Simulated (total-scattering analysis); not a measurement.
# Heating wurtzite CdTe: what happens to the pair distribution function

432 atoms of wurtzite CdTe were heated step by step at zero pressure. The method: classical molecular dynamics, Stillinger-Weber II-VI potential (Zhou et al., Phys. Rev. B 88, 085309 (2013)). On the left stands the X-ray G(r) at three temperatures, each an average over 5.2 ps, on the right the mean square displacement along one direction. The run at 2070 K is left out, neither a sound crystal nor a full liquid.

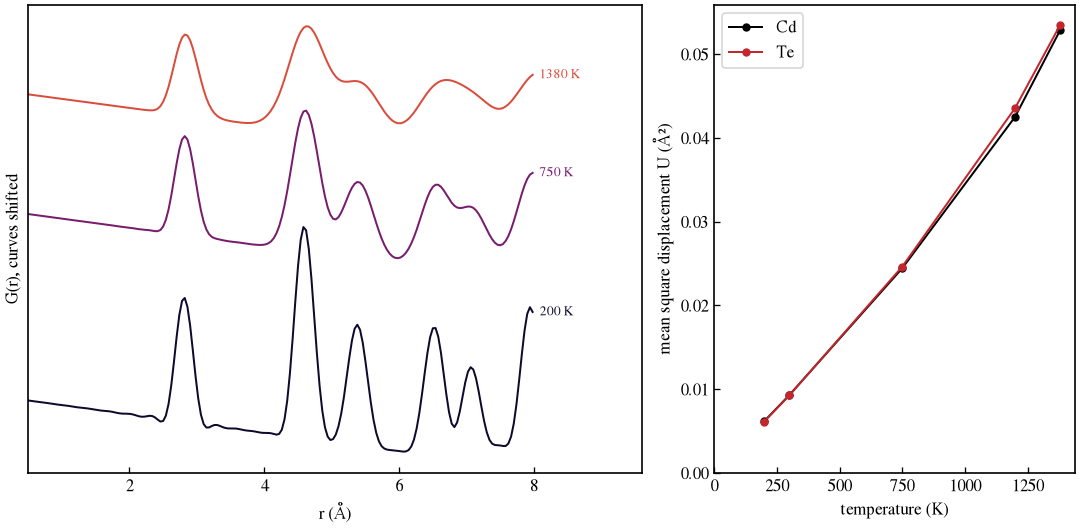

The peaks of G(r) are the distances between atoms; small ripples between them can come from the limited range of Q. Heating makes them wider and lower, since every atom swings further: U of Cd grows from 0.0062 Å² at 200 K to 0.053 Å² at 1380 K. Over that range T rises 6.9-fold and U between 8.6-fold (Cd) and 8.7-fold (Te), more than in proportion, since the vibrations aren't quite harmonic. The motion is classical, so U goes to zero with the temperature; real atoms keep their zero-point motion. None of the runs shown melted in its few picoseconds. A small perfect crystal without a surface can be heated well beyond its melting point before it melts.

Values given without a source come from calculations.

Run time: 15 s on 1 thread of AMD EPYC 9R14 (Zen 4), shared host (LAMMPS, dynamics of 29080 steps in all, CdTe, 432 atoms).
